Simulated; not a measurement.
**Molecular dynamics, with input and output: CH2FGaOS (part 1 of 2)**

System: CH2FGaOS.
Method: RKS PBE/6-31G*.

The geometry comes from this level: PBE0-D4/def2-TZVP.

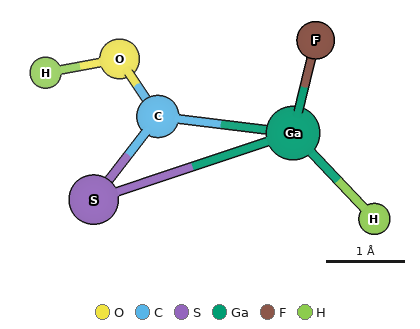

Figure 1. The input geometry (ball-and-stick view, seen at a tilt). Sticks mark near contacts. Bond lengths as drawn: C–Ga 1.96 Å, C–O 1.31 Å, C–S 1.64 Å, F–Ga 1.76 Å, Ga–H 1.54 Å, Ga–S 2.71 Å and H–O 0.98 Å.

### Summary

- outcome: finished
- mean temperature over the second half: 598 K
- trajectory: 30 steps, 30 fs
- ensemble: nve
- temperature in the input: 1000 K
- time step: 1 fs
- potential energy (last step): −69020.5937 eV
- SCF solution under orbital rotations (last step): stable
- largest force (length of the vector) (last step): 2.331 eV/Å
- dipole moment (last step): 2.91 D
- hardware: 4 threads of Arm Neoverse V1, 23 GiB of memory available, shared host
- wall time: 32 s (CPU time 2 min)
- peak memory: 0.44 GiB

So short a trajectory is not equilibrated.

### Input file
```yaml
crystal:
  periodic: [false, false, false]
  atoms:
    - {symbol: O, position_ang: [-0.340455, -0.159093, 1.813485]}
    - {symbol: C, position_ang: [0.141425, -0.220298, 0.598478]}
    - {symbol: S, position_ang: [1.632976, -0.750153, 0.169253]}
    - {symbol: Ga, position_ang: [-0.482801, 0.274148, -1.187577]}
    - {symbol: F, position_ang: [-0.229915, 1.975635, -1.545730]}
    - {symbol: H, position_ang: [0.331892, -0.478619, 2.443473]}
    - {symbol: H, position_ang: [-1.053122, -0.641620, -2.291373]}
basis:
  gaussian: {orbitals: "6-31G*"}
hamiltonian: {xc: {name: PBE}}
md: {timestep: 1 fs, n_steps: 30, ensemble: nve, temperature: 1000, initial_velocities: maxwell_boltzmann, seed: 187}
```

Launched with:
```bash
dft run in.yaml --threads 4 --pin off --events-out ev --progress --plain --max-ram 10444MiB
```

### The program's output
```
Functional definition: PBE
  name "PBE"
  cite "Perdew, Burke & Ernzerhof, Phys. Rev. Lett. 77, 3865 (1996) doi:10.1103/PhysRevLett.77.3865"
  parent pbe
  parameter kappa = 0.804
  parameter beta = 0.06672455060314922
  exchange = pbe_x(kappa = kappa, mu = beta*pi^2/3)
  correlation = pbe_c(beta = beta)
1116 factors; their error is unknown
mean field evaluation 1: about -69014.2634 eV, gradient 6.2e1 eV
mean field evaluation 2: about -68972.6235 eV, gradient 1.6e2 eV
mean field evaluation 4: about -69020.6787 eV, gradient 1.1e1 eV
mean field evaluation 8: about -69020.9159 eV, gradient 2.7e-1 eV
mean field evaluation 16: about -69020.8655 eV, gradient 1.1e-4 eV
mean field -69020.86550474 eV, -2536.4700232763 hartree, gradient 3.9e-5 eV, S^2 0.000000; 0 other end points of the search recorded, 0 dependent functions left out
the calculation of the forces begins
reference -69020.86555635 eV, -2536.4700251728 hartree; 36, 36 occupied and 67, 67 virtual orbitals, 1116 factors
md step     0: t =     0.00 fs  T =  1000.0 K  F+E_penalty+E_count = -69020.86550474 eV  E_kin = 0.646300 eV  conserved = -69020.21920475 eV  (29 SCF iters)
these checks for a lower state are left out or cut short: starts, cluster_reference, orbital_swaps, neighbouring_geometries, increment
1116 factors; their error is unknown
mean field -69020.80978573 eV, -2536.4679756404 hartree, gradient 1.5e-5 eV, S^2 0.000000; 0 other end points of the search recorded, 0 dependent functions left out
the calculation of the forces begins
reference -69020.80983723 eV, -2536.4679775330 hartree; 36, 36 occupied and 67, 67 virtual orbitals, 1116 factors
md step     1: t =     1.00 fs  T =   919.3 K  F+E_penalty+E_count = -69020.80978573 eV  E_kin = 0.594171 eV  conserved = -69020.21561472 eV  (32 SCF iters)
[... from here on the SCF iterations and repeated set-up lines of each step are left out, up to the last step ...]
md step     2: t =     2.00 fs  T =   714.7 K  F+E_penalty+E_count = -69020.66990298 eV  E_kin = 0.461925 eV  conserved = -69020.20797782 eV  (33 SCF iters)
md step     3: t =     3.00 fs  T =   549.1 K  F+E_penalty+E_count = -69020.55810493 eV  E_kin = 0.354879 eV  conserved = -69020.20322578 eV  (33 SCF iters)
md step     4: t =     4.00 fs  T =   530.0 K  F+E_penalty+E_count = -69020.54679623 eV  E_kin = 0.342516 eV  conserved = -69020.20428009 eV  (33 SCF iters)
md step     5: t =     5.00 fs  T =   634.5 K  F+E_penalty+E_count = -69020.62027822 eV  E_kin = 0.410080 eV  conserved = -69020.21019836 eV  (33 SCF iters)
md step     6: t =     6.00 fs  T =   731.2 K  F+E_penalty+E_count = -69020.68921801 eV  E_kin = 0.472584 eV  conserved = -69020.21663353 eV  (32 SCF iters)
md step     7: t =     7.00 fs  T =   693.3 K  F+E_penalty+E_count = -69020.66356380 eV  E_kin = 0.448083 eV  conserved = -69020.21548033 eV  (32 SCF iters)
md step     8: t =     8.00 fs  T =   566.9 K  F+E_penalty+E_count = -69020.57190231 eV  E_kin = 0.366367 eV  conserved = -69020.20553545 eV  (33 SCF iters)
md step     9: t =     9.00 fs  T =   524.7 K  F+E_penalty+E_count = -69020.54646862 eV  E_kin = 0.339126 eV  conserved = -69020.20734253 eV  (33 SCF iters)
md step    10: t =    10.00 fs  T =   545.2 K  F+E_penalty+E_count = -69020.56665434 eV  E_kin = 0.352340 eV  conserved = -69020.21431386 eV  (33 SCF iters)
md step    11: t =    11.00 fs  T =   496.5 K  F+E_penalty+E_count = -69020.53276968 eV  E_kin = 0.320895 eV  conserved = -69020.21187510 eV  (33 SCF iters)
md step    12: t =    12.00 fs  T =   400.7 K  F+E_penalty+E_count = -69020.46594477 eV  E_kin = 0.259001 eV  conserved = -69020.20694359 eV  (33 SCF iters)
md step    13: t =    13.00 fs  T =   359.3 K  F+E_penalty+E_count = -69020.43687308 eV  E_kin = 0.232199 eV  conserved = -69020.20467428 eV  (33 SCF iters)
md step    14: t =    14.00 fs  T =   426.1 K  F+E_penalty+E_count = -69020.48126869 eV  E_kin = 0.275359 eV  conserved = -69020.20591013 eV  (33 SCF iters)
md step    15: t =    15.00 fs  T =   569.6 K  F+E_penalty+E_count = -69020.57897639 eV  E_kin = 0.368158 eV  conserved = -69020.21081863 eV  (33 SCF iters)
md step    16: t =    16.00 fs  T =   677.7 K  F+E_penalty+E_count = -69020.65502729 eV  E_kin = 0.438000 eV  conserved = -69020.21702766 eV  (33 SCF iters)
md step    17: t =    17.00 fs  T =   639.8 K  F+E_penalty+E_count = -69020.62875343 eV  E_kin = 0.413505 eV  conserved = -69020.21524800 eV  (30 SCF iters)
md step    18: t =    18.00 fs  T =   521.5 K  F+E_penalty+E_count = -69020.54272466 eV  E_kin = 0.337034 eV  conserved = -69020.20569112 eV  (33 SCF iters)
md step    19: t =    19.00 fs  T =   491.2 K  F+E_penalty+E_count = -69020.52630847 eV  E_kin = 0.317438 eV  conserved = -69020.20887033 eV  (33 SCF iters)
md step    20: t =    20.00 fs  T =   520.2 K  F+E_penalty+E_count = -69020.54869251 eV  E_kin = 0.336188 eV  conserved = -69020.21250483 eV  (33 SCF iters)
md step    21: t =    21.00 fs  T =   530.5 K  F+E_penalty+E_count = -69020.55206740 eV  E_kin = 0.342837 eV  conserved = -69020.20923014 eV  (33 SCF iters)
md step    22: t =    22.00 fs  T =   558.7 K  F+E_penalty+E_count = -69020.56903447 eV  E_kin = 0.361092 eV  conserved = -69020.20794198 eV  (33 SCF iters)
md step    23: t =    23.00 fs  T =   633.0 K  F+E_penalty+E_count = -69020.61824648 eV  E_kin = 0.409097 eV  conserved = -69020.20914966 eV  (33 SCF iters)
md step    24: t =    24.00 fs  T =   727.6 K  F+E_penalty+E_count = -69020.68121780 eV  E_kin = 0.470230 eV  conserved = -69020.21098748 eV  (33 SCF iters)
md step    25: t =    25.00 fs  T =   790.3 K  F+E_penalty+E_count = -69020.72461676 eV  E_kin = 0.510793 eV  conserved = -69020.21382358 eV  (33 SCF iters)
md step    26: t =    26.00 fs  T =   753.7 K  F+E_penalty+E_count = -69020.70303069 eV  E_kin = 0.487126 eV  conserved = -69020.21590419 eV  (33 SCF iters)
md step    27: t =    27.00 fs  T =   599.2 K  F+E_penalty+E_count = -69020.59715390 eV  E_kin = 0.387251 eV  conserved = -69020.20990242 eV  (33 SCF iters)
md step    28: t =    28.00 fs  T =   468.3 K  F+E_penalty+E_count = -69020.50442068 eV  E_kin = 0.302669 eV  conserved = -69020.20175200 eV  (33 SCF iters)
md step    29: t =    29.00 fs  T =   500.0 K  F+E_penalty+E_count = -69020.53164490 eV  E_kin = 0.323125 eV  conserved = -69020.20851981 eV  (33 SCF iters)
these checks for a lower state are left out or cut short: starts, cluster_reference, orbital_swaps, neighbouring_geometries, increment
1116 factors; their error is unknown
mean field -69020.59362583 eV, -2536.4600319104 hartree, gradient 2.0e-5 eV, S^2 0.000000; 0 other end points of the search recorded, 0 dependent functions left out
the calculation of the forces begins
reference -69020.59367658 eV, -2536.4600337756 hartree; 36, 36 occupied and 67, 67 virtual orbitals, 1116 factors
1116 factors; their error is unknown
mean field evaluation 256: about -69020.6248 eV, gradient 2.9e0 eV
mean field -69020.59362583 eV, -2536.4600319104 hartree, gradient 2.0e-5 eV, S^2 0.000000; 1 other end points of the search recorded, 0 dependent functions left out
the calculation of the forces begins
reference -69020.59367658 eV, -2536.4600337756 hartree; 36, 36 occupied and 67, 67 virtual orbitals, 1116 factors
md step    30: t =    30.00 fs  T =   588.0 K  F+E_penalty+E_count = -69020.59362583 eV  E_kin = 0.380055 eV  conserved = -69020.21357051 eV  (30 SCF iters)
```

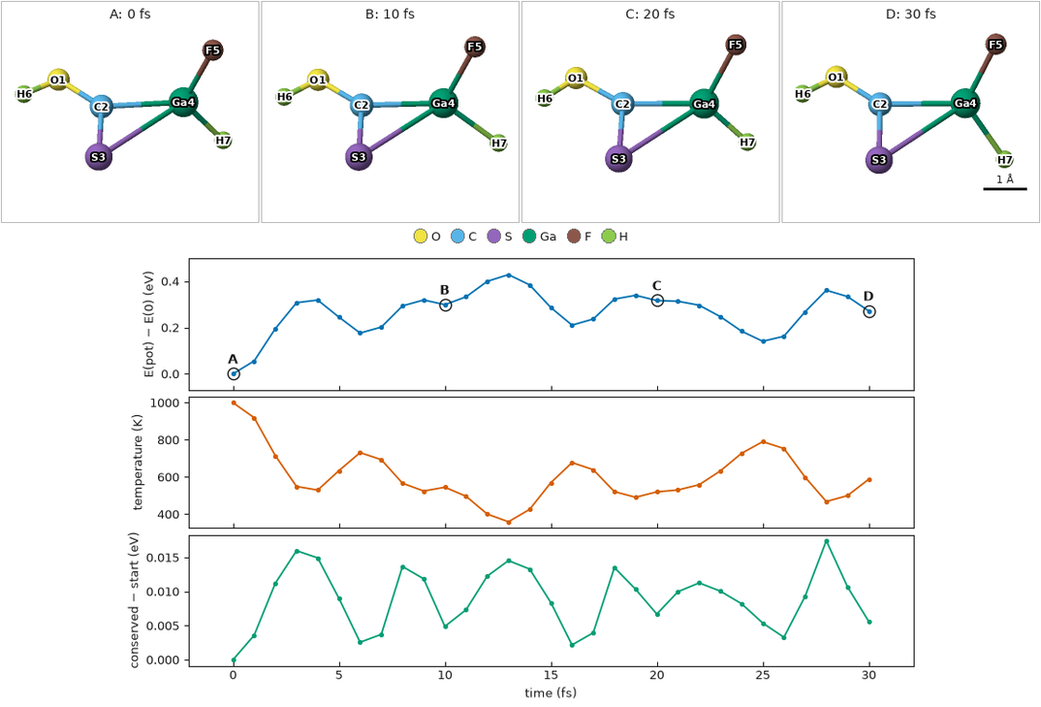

Figure 2. Frames of the molecular dynamics (ball-and-stick, seen at an oblique angle) above the curves, on which the letters mark them. The trajectory kept here has 31 frames over 30 fs. The temperature starts at 1000 K, ranges from 359 to 1000 K and averages 598 K over the second half. The potential energy ends 0.272 eV above its first value. The conserved quantity stays within 0.017 eV. After an unweighted best fit of the last frame on the first, the root-mean-square displacement is 0.19 Å.

```
Total energy: -69020.59367658 eV, -2536.4600337756 hartree
Atom 0 at    -0.313263    -0.083576     1.906262 Å, force    -0.372954     0.144010     0.449494 eV/Å
Atom 1 at     0.105012    -0.195499     0.679019 Å, force     1.119791    -0.515786    -1.978340 eV/Å
Atom 2 at     1.607614    -0.859493     0.163975 Å, force    -0.931705     0.557479     0.569444 eV/Å
Atom 3 at    -0.421319     0.290693    -1.220289 Å, force    -0.129634    -1.262354    -0.500616 eV/Å
Atom 4 at    -0.437182     2.032201    -1.539663 Å, force     0.045616    -0.118751    -0.079506 eV/Å
Atom 5 at     0.391659    -0.444419     2.497817 Å, force     0.167998    -0.097183     0.330358 eV/Å
Atom 6 at    -0.650113    -0.902863    -2.461806 Å, force     0.100887     1.292586     1.209166 eV/Å
Dipole moment:    -0.075703    -0.336790     0.497308 e Å
```

### Trajectory as extended XYZ (Å, eV, eV/Å), 27 of the 31 frames kept, from step=0 to step=30
```
7
Properties=species:S:1:pos:R:3:forces:R:3 step=0 time_fs=0.0 energy=-69020.86550 temperature=1000.0
O    -0.3405   -0.1591    1.8135   -1.0537   0.3786   0.2368
C     0.1414   -0.2203    0.5985   -0.4399   0.1671  -0.3804
S     1.6330   -0.7502    0.1693    1.0716  -0.3961  -0.2479
Ga   -0.4828    0.2741   -1.1876   -0.1824  -0.0263   0.0968
F    -0.2299    1.9756   -1.5457    0.0468   0.3203  -0.1089
H     0.3319   -0.4786    2.4435    0.6188  -0.2946   0.5699
H    -1.0531   -0.6416   -2.2914   -0.0611  -0.1490  -0.1663
7
Properties=species:S:1:pos:R:3:forces:R:3 step=1 time_fs=1.0 energy=-69020.80979 temperature=919.3
O    -0.3358   -0.1573    1.8079   -0.0772  -0.1631   1.8452
C     0.1446   -0.2175    0.6053   -0.4779   0.2002  -0.8299
S     1.6269   -0.7522    0.1706    1.2900  -0.4697  -0.3184
Ga   -0.4808    0.2719   -1.1880    0.1780   0.6368   0.7026
F    -0.2367    1.9820   -1.5474    0.0365   0.1921  -0.0355
H     0.3630   -0.4992    2.4701   -0.5714   0.2937  -0.5936
H    -1.0114   -0.5839   -2.2884   -0.3779  -0.6900  -0.7704
7
Properties=species:S:1:pos:R:3:forces:R:3 step=2 time_fs=2.0 energy=-69020.66990 temperature=714.7
O    -0.3313   -0.1555    1.8034    0.3823  -0.4692   2.9143
C     0.1475   -0.2146    0.6115   -0.4997   0.2201  -1.2325
S     1.6212   -0.7544    0.1718    1.4815  -0.5345  -0.3842
Ga   -0.4788    0.2698   -1.1884    0.4883   1.2344   1.2859
F    -0.2434    1.9884   -1.5492    0.0265   0.0679   0.0362
H     0.3887   -0.5170    2.4910   -1.2299   0.6443  -1.2584
H    -0.9733   -0.5329   -2.2928   -0.6490  -1.1631  -1.3614
7
Properties=species:S:1:pos:R:3:forces:R:3 step=3 time_fs=3.0 energy=-69020.55811 temperature=549.1
O    -0.3265   -0.1541    1.8007    0.4433  -0.5756   3.5205
C     0.1499   -0.2115    0.6167   -0.5195   0.2302  -1.5960
S     1.6160   -0.7567    0.1729    1.6508  -0.5919  -0.4423
Ga   -0.4768    0.2678   -1.1886    0.6499   1.6133   1.6229
F    -0.2502    1.9948   -1.5509    0.0166  -0.0527   0.1014
H     0.4026   -0.5287    2.4999   -1.4635   0.7887  -1.4978
H    -0.9415   -0.4929   -2.3102   -0.7777  -1.4119  -1.7087
7
Properties=species:S:1:pos:R:3:forces:R:3 step=5 time_fs=5.0 energy=-69020.62028 temperature=634.5
O    -0.3162   -0.1521    1.8018   -0.2492  -0.3151   3.5336
C     0.1535   -0.2047    0.6230   -0.6070   0.2317  -2.1303
S     1.6071   -0.7620    0.1748    1.9277  -0.6859  -0.5266
Ga   -0.4724    0.2646   -1.1884    0.4191   1.5380   1.0212
F    -0.2636    2.0076   -1.5541   -0.0026  -0.2911   0.2026
H     0.3891   -0.5295    2.4755   -0.9787   0.5705  -0.9708
H    -0.8994   -0.4530   -2.3933   -0.5094  -1.0482  -1.1297
7
Properties=species:S:1:pos:R:3:forces:R:3 step=6 time_fs=6.0 energy=-69020.68922 temperature=731.2
O    -0.3111   -0.1515    1.8055   -1.1068   0.1429   2.7226
C     0.1546   -0.2010    0.6237   -0.6930   0.2238  -2.1901
S     1.6035   -0.7649    0.1754    2.0239  -0.7175  -0.5523
Ga   -0.4701    0.2633   -1.1880    0.1695   1.3015   0.2941
F    -0.2704    2.0138   -1.5555   -0.0117  -0.4112   0.2403
H     0.3663   -0.5207    2.4472   -0.1234   0.1143  -0.0866
H    -0.8867   -0.4495   -2.4535   -0.2585  -0.6537  -0.4281
```
